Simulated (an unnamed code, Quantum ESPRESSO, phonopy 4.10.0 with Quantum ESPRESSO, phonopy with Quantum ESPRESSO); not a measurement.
# NaI (Fm-3m): converging finite-displacement phonons

Which setting is enough for the force constants of NaI (Fm-3m)?

Method: DFT PBE, scalar-relativistic, plane waves, JTH PAW pseudopotentials (first level), in Quantum ESPRESSO 7.5.

### 1. The structure

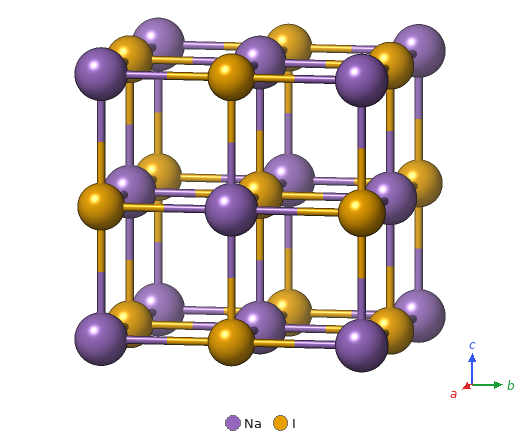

The starting structure, seen slightly off an axis (sodium purple, iodine orange). This picture shows the conventional cell, with its axes. Some periodic images of atoms are drawn too.

### 2. A probe with smearing

A cheap run with smearing and empty bands tells whether the crystal has a gap, which sets the smearing width and the k meshes later on.

This step: DFT PBE, scalar-relativistic, plane waves, PAW (unnamed code).

input.yaml reads:

```yaml
crystal:
  lattice:
    - [-3.2364, 0.0, 3.2364]
    - [0.0, 3.2364, 3.2364]
    - [-3.2364, 3.2364, 0.0]
  atoms:
    - { symbol: Na, position: [0.0, 0.0, 0.0] }
    - { symbol: I, position: [0.5, 0.5, 0.5] }
kpoints:
  mp_grid: { grid: [6, 6, 6] }
hamiltonian:
  xc: pbe
scf:
  occupations: { method: gaussian, width: 0.1 }
output:
  forces: true
  stress: true
  eigenvalues: true
```

On the command line:

```bash
$ dft run input.yaml --threads 2 --pin off --max-ram 5120MiB --backend cpu --events-out ev --progress --plain --runs-dir out
```

Numbers of over 12 decimals in the logs are rounded to 6 here.

The log of the run:

```text
Engine: dft, aarch64-unknown-linux-gnu
Pseudopotentials: kind: paw
Pseudopotential: Na, paw, valence charge 9, recommended cutoff 420 eV (normal), Na.paw
Pseudopotential: I, paw, valence charge 17, recommended cutoff 420 eV (normal), I.paw
Functional definition: PBE
  parameter kappa = 0.804
  parameter beta = 0.066725
  exchange = pbe_x(kappa = kappa, mu = beta*pi^2/3)
  correlation = pbe_c(beta = beta)
Crystal: 2 atoms, lattice volume = 67.798 Å³
Basis set: ecut = 420 eV, 1363 PW (Γ), exchange–correlation on 64×64×64 points (8 copies of the dense FFT grid, shifted against one another)
Bands: 17, of which v1, the nominal top of the filled ones, is band 13 counted from 1 (12 counted from 0)
Symmetry: 48 space group operations
Space group: Fm-3m (ITA 225), of the structure as read, at distance tolerance 4.1e-5 Å
k-points: 16 of 216
Non-local potential: Na, projectors of the file, l = 0: 3, l = 1: 2, l = 2: 1
[...]
E_aug_tail   = -0.000041  (compensation charges beyond the density's cutoff)
  E_ewald      = -2257.850118
  E_smearing   = -0.000000  (= −TS)
  E_closure    = 0.000000  (closes the sum)
  Σ components = -9001.882579   (vs F -9001.882579, Δ=0.00e0)
--- Forces (eV/Å), atoms counted from 1 ---
  atom   1  Na     0.00000000     0.00000000    -0.00000000
  atom   2  I     -0.00000000    -0.00000000    -0.00000000
  max |Σ_I F_I| component: 8.03e-29 eV/Å
--- Stress (GPa, compression-positive) ---
        0.419603      -0.000000      -0.000000
       -0.000000       0.419603       0.000000
       -0.000000      -0.000000       0.419603
  P = ⅓ Tr σ = 0.4196 GPa (4.196 kbar)
--- Band table (eV; the first three rows and the last of 16) ---
  k-point 0: bands = [... 9 lower, -7.9833, 3.0333, 3.0333, 3.0333, 6.6774, 10.9946, 10.9946, 10.9946]
  k-point 1: bands = [... 9 lower, -7.9097, 2.3014, 2.9583, 2.9583, 7.4883, 10.5011, 11.1837, 11.1837]
  k-point 2: bands = [... 9 lower, -7.7538, 1.2740, 2.8184, 2.8184, 8.1411, 10.7586, 10.7586, 11.0382]
  k-point 15: bands = [... 9 lower, -7.5876, 1.3665, 1.9305, 2.1475, 8.3968, 9.5482, 11.6150, 11.6744]
[key lines of the parts left out:]
SCF converged after 10 iterations
Free energy (F): -9001.882579 eV
Fermi energy:    4.856872 eV
```

Wall time 1.4 s (2 threads of Arm Neoverse N1, shared host); peak memory 0.3 GiB.

Worked out from the results:

```yaml
pressure: 0.4196 GPa
gap_on_the_k_mesh: 3.644 eV
volume_per_atom: 33.90 Å³
```

A gap of 3.6 eV opens on this mesh, so the crystal is taken as an insulator; the start stands at 0.42 GPa.

### 3. The level's own cell, Quantum ESPRESSO PBE

A level has its own equilibrium cell, which is sought here. Plane waves with JTH PAW potentials: the basis doesn't move with the atoms and converges with the cutoff.

This step: DFT PBE, scalar-relativistic, plane waves, JTH PAW pseudopotentials (Quantum ESPRESSO 7.5).

relax.py reads:

```python
import os
import numpy as np
from ase.io import read, write
from ase.calculators.espresso import Espresso, EspressoProfile
from ase.constraints import FixSymmetry
from ase.optimize import BFGS
from ase.filters import FrechetCellFilter

def calculator(label):
    return Espresso(profile=EspressoProfile(command='mpirun -n 2 pw.x -nk 2', pseudo_dir=os.path.abspath('pseudo')), directory=label,
                    pseudopotentials={'Na': 'Na.upf', 'I': 'I.upf'}, kpts=(6, 6, 6),
                    input_data=dict(ecutwfc=88.0, ecutrho=440.0, occupations='smearing', smearing='gaussian', degauss=0.002, conv_thr=1e-10,
                                    mixing_beta=0.7, electron_maxstep=200, tprnfor=True, tstress=True))

atoms = read('POSCAR')
atoms.set_constraint(FixSymmetry(atoms, symprec=1e-3))
atoms.calc = calculator('relax')
opt = BFGS(FrechetCellFilter(atoms), trajectory='relax.traj')
if not opt.run(fmax=0.002, steps=80):
    raise RuntimeError('relaxation not converged')
print('cell', atoms.cell.cellpar().round(4), 'volume per atom', round(atoms.get_volume() / len(atoms), 4))
```

POSCAR reads:

```
Na I 
 1.0000000000000000
    -3.2364000000000002    0.0000000000000000    3.2364000000000002
     0.0000000000000000    3.2364000000000002    3.2364000000000002
    -3.2364000000000002    3.2364000000000002    0.0000000000000000
 Na  I  
   1   1
Direct
 -0.0000000000000000  0.0000000000000000 -0.0000000000000000
  0.5000000000000000  0.5000000000000000  0.4999999999999999
```

On the command line:

```bash
$ python relax.py
```

The log of the run:

```text
[clock times left out]
Step          Energy          fmax
BFGS:    0    -6644.369736        0.106757
BFGS:    1    -6644.370213        0.098610
BFGS:    2    -6644.373015        0.003945
BFGS:    3    -6644.373033        0.000289
cell [ 4.6247  4.6247  4.6247 60.     60.     60.    ] volume per atom 34.9709
```

The steps of the relaxation:

```
step  energy less that of the first step (eV)  volume (Å³)
   1                                   0.0000        67.80
   2                                  -0.0005        67.95
   3                                  -0.0033        69.86
   4                                  -0.0033        69.94
```

```
conventional cell, symmetrised  before  after  change
                         a (Å)   6.473  6.540  +1.0 %
                         b (Å)   6.473  6.540  +1.0 %
                         c (Å)   6.473  6.540  +1.0 %
              volume (Å³/atom)   33.90  34.97  +3.2 %
```

Final coordinates:

```
CELL_PARAMETERS angstrom
-3.27016 0.00000 3.27016
0.00000 3.27016 3.27016
-3.27016 3.27016 0.00000
ATOMIC_POSITIONS crystal
Na 0.00000 0.00000 0.00000
I 0.50000 0.50000 0.50000
```

Numbers from this step:

```yaml
volume_per_atom: 34.97 Å³
```

The cutoff is raised for this step, since the stress converges more slowly than the forces and a low one would shrink the cell.

### 4. Displaced cells, cutoff 65 Ry

At the zone centre all cells move alike, so single atoms of the unit cell are moved, by 0.02 Å along the few directions that symmetry leaves unlike.

forces.py reads:

```python
import os
import numpy as np
from ase.io import read, write
from ase.calculators.espresso import Espresso, EspressoProfile
from glob import glob

def calculator(label):
    return Espresso(profile=EspressoProfile(command='mpirun -n 2 pw.x -nk 2', pseudo_dir=os.path.abspath('pseudo')), directory=label,
                    pseudopotentials={'Na': 'Na.upf', 'I': 'I.upf'}, kpts=(6, 6, 6),
                    input_data=dict(ecutwfc=65.0, ecutrho=325.0, occupations='smearing', smearing='gaussian', degauss=0.002, conv_thr=1e-10,
                                    mixing_beta=0.7, electron_maxstep=200, tprnfor=True, tstress=False))

forces = []
for name in sorted(glob('POSCAR-*')):
    atoms = read(name, format='vasp')
    atoms.calc = calculator(name.replace('POSCAR', 'disp'))
    forces.append(atoms.get_forces())
    print(name, 'energy', round(atoms.get_potential_energy(), 6), 'eV  largest force', round(float(abs(forces[-1]).max()), 5), 'eV/A', flush=True)
np.save('forces.npy', np.array(forces))
```

POSCAR reads:

```
Na I 
 1.0000000000000000
    -3.2701582999999999    0.0000000000000000    3.2701582999999994
     0.0000000000000000    3.2701582999999990    3.2701583000000003
    -3.2701582999999999    3.2701582999999976    0.0000000000000000
 Na  I  
   1   1
Direct
 -0.0000000000000000  0.0000000000000000  0.0000000000000000
  0.5000000000000000  0.5000000000000000  0.5000000000000000
```

displace.py reads:

```python
import phonopy
from phonopy.interface.calculator import read_crystal_structure, write_supercells_with_displacements

cell, info = read_crystal_structure('POSCAR', interface_mode='vasp')
ph = phonopy.Phonopy(cell, supercell_matrix=[1, 1, 1], primitive_matrix='P')
ph.generate_displacements(distance=0.02)
write_supercells_with_displacements('vasp', ph.supercell, ph.supercells_with_displacements)
ph.save('phonopy_disp.yaml')
print(len(ph.supercells_with_displacements), 'displaced supercells of', len(ph.supercell), 'atoms')
```

On the command line:

```bash
$ python displace.py
$ python forces.py
```

The log of the run:

```text
POSCAR-001 energy -6644.37149 eV  largest force 0.01118 eV/A
POSCAR-002 energy -6644.371501 eV  largest force 0.01084 eV/A
```

The largest force component is 0.011 eV/Å. The forces are taken at 65 Ry, well under the cutoff of the relaxation, so they carry a larger basis error.

### 5. Force constants by phonopy, cutoff 65 Ry

Forces over shifts give the constants, symmetry fills in the rest, and the drift of the forces is removed so that the acoustic modes vanish at Γ.

phonons.py reads:

```python
import numpy as np
import phonopy

ph = phonopy.load('phonopy_disp.yaml', produce_fc=False, is_nac=False)
f = np.load('forces.npy')
ph.forces = f - f.mean(axis=1, keepdims=True)
ph.produce_force_constants()
ph.symmetrize_force_constants()
ph.run_qpoints([[0, 0, 0]])
print('THz', np.round(ph.qpoints.frequencies[0], 3))
ph.set_irreps([0, 0, 0], degeneracy_tolerance=0.05)
ph.show_irreps()
```

On the command line:

```bash
$ python phonons.py
```

The log of the run:

```text
THz [-0.     0.     0.     3.126  3.126  3.126]

-------------------------------
  Irreducible representations
-------------------------------
q-point: [0. 0. 0.]
Point group: m-3m
Point group at q-point: m-3m

Original rotation matrices:

     1         2         3         4         5         6
 --------  --------  --------  --------  --------  --------
  1  0  0  -1  0  0   1  1  1  -1 -1 -1   0  1  0   0 -1  0
  0  1  0   0 -1  0   0  0 -1   0  0  1   1  0  0  -1  0  0
  0  0  1   0  0 -1  -1  0  0   1  0  0  -1 -1 -1   1  1  1

     7         8         9        10        11        12
 --------  --------  --------  --------  --------  --------
  0  0 -1   0  0  1   0  0  1   0  0 -1  -1  0  0   1  0  0
  1  1  1  -1 -1 -1  -1 -1 -1   1  1  1   0 -1  0   0  1  0
  0 -1  0   0  1  0   1  0  0  -1  0  0   1  1  1  -1 -1 -1

    13        14        15        16        17        18
 --------  --------  --------  --------  --------  --------
 -1 -1 -1   1  1  1   0 -1  0   0  1  0   0  0  1   0  0 -1
  0  0  1   0  0 -1  -1  0  0   1  0  0   0  1  0   0 -1  0
  0  1  0   0 -1  0   0  0 -1   0  0  1  -1 -1 -1   1  1  1

    19        20        21        22        23        24
 --------  --------  --------  --------  --------  --------
 -1  0  0   1  0  0  -1 -1 -1   1  1  1   0 -1  0   0  1  0
  0  0 -1   0  0  1   1  0  0  -1  0  0   1  1  1  -1 -1 -1
  0 -1  0   0  1  0   0  0  1   0  0 -1  -1  0  0   1  0  0

    25        26        27        28        29        30
 --------  --------  --------  --------  --------  --------
  1  0  0  -1  0  0   1  1  1  -1 -1 -1   0  1  0   0 -1  0
 -1 -1 -1   1  1  1   0 -1  0   0  1  0   0  0  1   0  0 -1
  0  1  0   0 -1  0   0  0 -1   0  0  1   1  0  0  -1  0  0

    31        32        33        34        35        36
 --------  --------  --------  --------  --------  --------
  0  0 -1   0  0  1  -1 -1 -1   1  1  1   0 -1  0   0  1  0
[...]
37        38        39        40        41        42
 --------  --------  --------  --------  --------  --------
[...]
43        44        45        46        47        48
 --------  --------  --------  --------  --------  --------
[...]
Transformation matrix:

-0.500  0.000 -0.500
 0.000  0.500  0.500
 0.500  0.500  0.000

Rotation matrices after transformation matrix:

     E         i        C4        S4       C4^2       sgh
 --------  --------  --------  --------  --------  --------
[...]
C4        S4       C4^2       sgh       C2        sgd
 --------  --------  --------  --------  --------  --------
[...]
C4^2       sgh       C2        sgd       C3        S6
 --------  --------  --------  --------  --------  --------
[...]
C2        sgd       C3        S6        C4        S4
 --------  --------  --------  --------  --------  --------
[...]
C3        S6        C2        sgd       C3        S6
 --------  --------  --------  --------  --------  --------
[...]
C4        S4        C3        S6        C4        S4
 --------  --------  --------  --------  --------  --------
[...]
0  1  0   0 -1  0   0  0  1   0  0 -1   0  0  1   0  0 -1
  1  0  0  -1  0  0   1  0  0  -1  0  0   0 -1  0   0  1  0

    C3        S6        C2        sgd       C3        S6
 --------  --------  --------  --------  --------  --------
  0 -1  0   0  1  0  -1  0  0   1  0  0   0 -1  0   0  1  0
  0  0  1   0  0 -1   0  0  1   0  0 -1   0  0 -1   0  0  1
 -1  0  0   1  0  0   0  1  0   0 -1  0   1  0  0  -1  0  0

    C2        sgd       C3        S6        C4        S4
 --------  --------  --------  --------  --------  --------
 -1  0  0   1  0  0   0  1  0   0 -1  0   1  0  0  -1  0  0
  0  0 -1   0  0  1   0  0 -1   0  0  1   0  0 -1   0  0  1
  0 -1  0   0  1  0  -1  0  0   1  0  0   0  1  0   0 -1  0

Character table:

  1 (  -0.000): T1u
    ( 3,   0.0) ( 3, 180.0) ( 1,   0.0) ( 1, 180.0) ( 1, 180.0) ( 1,   0.0)
    ( 1,   0.0) ( 1, 180.0) ( 1, 180.0) ( 1,   0.0) ( 1, 180.0) ( 1,   0.0)
    ( 1, 180.0) ( 1,   0.0) ( 1, 180.0) ( 1,   0.0) ( 0,   0.0) ( 0,   0.0)
    ( 1, 180.0) ( 1,   0.0) ( 0,   0.0) ( 0,   0.0) ( 1,   0.0) ( 1, 180.0)
    ( 0,   0.0) ( 0,   0.0) ( 1, 180.0) ( 1,   0.0) ( 0,   0.0) ( 0,   0.0)
    ( 1,   0.0) ( 1, 180.0) ( 0,   0.0) ( 0,   0.0) ( 1,   0.0) ( 1, 180.0)
    ( 0,   0.0) ( 0,   0.0) ( 1, 180.0) ( 1,   0.0) ( 0,   0.0) ( 0,   0.0)
    ( 1, 180.0) ( 1,   0.0) ( 0,   0.0) ( 0,   0.0) ( 1,   0.0) ( 1, 180.0)

  4 (   3.126): T1u
    ( 3,   0.0) ( 3, 180.0) ( 1,   0.0) ( 1, 180.0) ( 1, 180.0) ( 1,   0.0)
    ( 1,   0.0) ( 1, 180.0) ( 1, 180.0) ( 1,   0.0) ( 1, 180.0) ( 1,   0.0)
    ( 1, 180.0) ( 1,   0.0) ( 1, 180.0) ( 1,   0.0) ( 0,   0.0) ( 0,   0.0)
    ( 1, 180.0) ( 1,   0.0) ( 0,   0.0) ( 0,   0.0) ( 1,   0.0) ( 1, 180.0)
    ( 0,   0.0) ( 0,   0.0) ( 1, 180.0) ( 1,   0.0) ( 0,   0.0) ( 0,   0.0)
    ( 1,   0.0) ( 1, 180.0) ( 0,   0.0) ( 0,   0.0) ( 1,   0.0) ( 1, 180.0)
    ( 0,   0.0) ( 0,   0.0) ( 1, 180.0) ( 1,   0.0) ( 0,   0.0) ( 0,   0.0)
    ( 1, 180.0) ( 1,   0.0) ( 0,   0.0) ( 0,   0.0) ( 1,   0.0) ( 1, 180.0)
```

Numbers from this step:

```
highest optical zone-centre mode (no LO-TO term) : 104.3 cm⁻¹
lowest optical zone-centre mode                  : 104.3 cm⁻¹
```

No LO-TO term; unit eigenvectors of the mass-weighted matrix. Modes at Γ, with each element's share of the kinetic energy:

```csv
mode,frequency (cm⁻¹),symmetry,Na %,I %
1,0.0,T1u,15,85
2,0.0,T1u,15,85
3,0.0,T1u,15,85
4,104.3,T1u,85,15
5,104.3,T1u,85,15
6,104.3,T1u,85,15
```

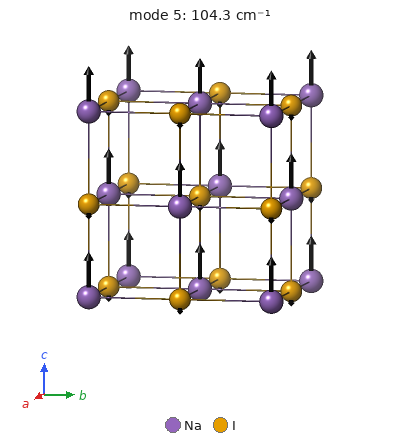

Displacement patterns of mode 5 at Γ; arrows are exaggerated. Some periodic images of atoms are drawn too.

The lowest optical mode at Γ lies at 104 cm⁻¹.

### 6. Displaced cells, cutoff 20 Ry

The cutoff sets the plane-wave basis or, with atomic orbitals, the real-space grid on which the energy ripples as atoms move; second derivatives magnify both errors, so it is scanned.

Changes to forces.py since step 4:

```diff
@@ -9,3 +9,3 @@
                     pseudopotentials={'Na': 'Na.upf', 'I': 'I.upf'}, kpts=(6, 6, 6),
-                    input_data=dict(ecutwfc=65.0, ecutrho=325.0, occupations='smearing', smearing='gaussian', degauss=0.002, conv_thr=1e-10,
+                    input_data=dict(ecutwfc=20.0, ecutrho=100.0, occupations='smearing', smearing='gaussian', degauss=0.002, conv_thr=1e-10,
                                     mixing_beta=0.7, electron_maxstep=200, tprnfor=True, tstress=False))
```

POSCAR is that of step 4.

displace.py is that of step 4.

On the command line:

```bash
$ python displace.py
$ python forces.py
```

The log of the run:

```text
POSCAR-001 energy -6637.430944 eV  largest force 0.01794 eV/A
POSCAR-002 energy -6637.431238 eV  largest force 0.00856 eV/A
```

The largest force components lie between 0.0086 and 0.018 eV/Å. Moving one of two atoms equals moving the other the opposite way, so to first order the two forces should match; they don't, which points to a grid ripple or an electronic state that jumps, and the modes from them can't be trusted.

### 7. From forces to phonons, cutoff 20 Ry

phonons.py is that of step 5.

On the command line:

```bash
$ python phonons.py
```

The log of the run:

```text
THz [0.   0.   0.   3.43 3.43 3.43]

-------------------------------
  Irreducible representations
-------------------------------
q-point: [0. 0. 0.]
Point group: m-3m
Point group at q-point: m-3m

Original rotation matrices:

     1         2         3         4         5         6
 --------  --------  --------  --------  --------  --------
  1  0  0  -1  0  0   1  1  1  -1 -1 -1   0  1  0   0 -1  0
  0  1  0   0 -1  0   0  0 -1   0  0  1   1  0  0  -1  0  0
  0  0  1   0  0 -1  -1  0  0   1  0  0  -1 -1 -1   1  1  1

     7         8         9        10        11        12
 --------  --------  --------  --------  --------  --------
[...]
13        14        15        16        17        18
 --------  --------  --------  --------  --------  --------
[...]
37        38        39        40        41        42
[...]
43        44        45        46        47        48
[...]
Transformation matrix:

-0.500  0.000 -0.500
 0.000  0.500  0.500
 0.500  0.500  0.000

Rotation matrices after transformation matrix:

[...]
C4        S4       C4^2       sgh       C2        sgd
[...]
C4^2       sgh       C2        sgd       C3        S6
[...]
C2        sgd       C3        S6        C4        S4
[...]
C3        S6        C2        sgd       C3        S6
[...]
C4        S4        C3        S6        C4        S4
[...]
C3        S6        C2        sgd       C3        S6
 --------  --------  --------  --------  --------  --------
[...]
C2        sgd       C3        S6        C4        S4
 --------  --------  --------  --------  --------  --------
[...]
0  0 -1   0  0  1   0  0 -1   0  0  1   0  0 -1   0  0  1
  0 -1  0   0  1  0  -1  0  0   1  0  0   0  1  0   0 -1  0

Character table:

  1 (  -0.000): T1u
    ( 3,   0.0) ( 3, 180.0) ( 1,   0.0) ( 1, 180.0) ( 1, 180.0) ( 1,   0.0)
    ( 1,   0.0) ( 1, 180.0) ( 1, 180.0) ( 1,   0.0) ( 1, 180.0) ( 1,   0.0)
    ( 1, 180.0) ( 1,   0.0) ( 1, 180.0) ( 1,   0.0) ( 0,   0.0) ( 0,   0.0)
[...]
4 (   3.430): T1u
[...]
( 0,   0.0) ( 0,   0.0) ( 1, 180.0) ( 1,   0.0) ( 0,   0.0) ( 0,   0.0)
    ( 1, 180.0) ( 1,   0.0) ( 0,   0.0) ( 0,   0.0) ( 1,   0.0) ( 1, 180.0)
```

The highest optical mode goes from 104 cm⁻¹ in the first run to 114 cm⁻¹ in the same cell.

### 8. Side by side: Quantum ESPRESSO PBE JTH PAW 65 (own cell) and Quantum ESPRESSO PBE JTH PAW 20

Both runs label their modes, so like is set beside like.

Worked out from the results:

```
root-mean-square difference : 10.1 cm⁻¹
largest difference          : 10.1 cm⁻¹
```

Optical modes, paired by symmetry label. Frequencies side by side, by row:

```
q (reciprocal lattice)  mode  Quantum ESPRESSO PBE JTH PAW 65 (own cell) (cm⁻¹)  Quantum ESPRESSO PBE JTH PAW 20 (cm⁻¹)
                 0 0 0     4                                              104.3                                   114.4
                 0 0 0     5                                              104.3                                   114.4
                 0 0 0     6                                              104.3                                   114.4
```

The largest difference on the solved modes is 10.1 cm⁻¹, 9.7 % of the first level's highest frequency, on a mode that goes from 104 to 114 cm⁻¹.

### 9. Forces on displaced atoms, cutoff 30 Ry

Changes to forces.py since step 6:

```diff
@@ -9,3 +9,3 @@
                     pseudopotentials={'Na': 'Na.upf', 'I': 'I.upf'}, kpts=(6, 6, 6),
-                    input_data=dict(ecutwfc=20.0, ecutrho=100.0, occupations='smearing', smearing='gaussian', degauss=0.002, conv_thr=1e-10,
+                    input_data=dict(ecutwfc=30.0, ecutrho=150.0, occupations='smearing', smearing='gaussian', degauss=0.002, conv_thr=1e-10,
                                     mixing_beta=0.7, electron_maxstep=200, tprnfor=True, tstress=False))
```

POSCAR is that of step 6.

displace.py is that of step 6.

On the command line:

```bash
$ python displace.py
$ python forces.py
```

The log of the run:

```text
POSCAR-001 energy -6644.06841 eV  largest force 0.00942 eV/A
POSCAR-002 energy -6644.068393 eV  largest force 0.00991 eV/A
```

The largest force components lie between 0.0094 and 0.0099 eV/Å.

(Part 1 of 2 ends here.)

[Host names and launcher messages were left out of these logs when they were recorded.]

[Logs are printed without paths, hosts, clocks, repeated set-up lines and the standing remarks that a program may print on its own settings, such as how far it seeks lower states.]

[Hosts, paths, dates, database ids (printed as entryN), source tags and the programs' standing remarks are cut or masked in the printed files.]
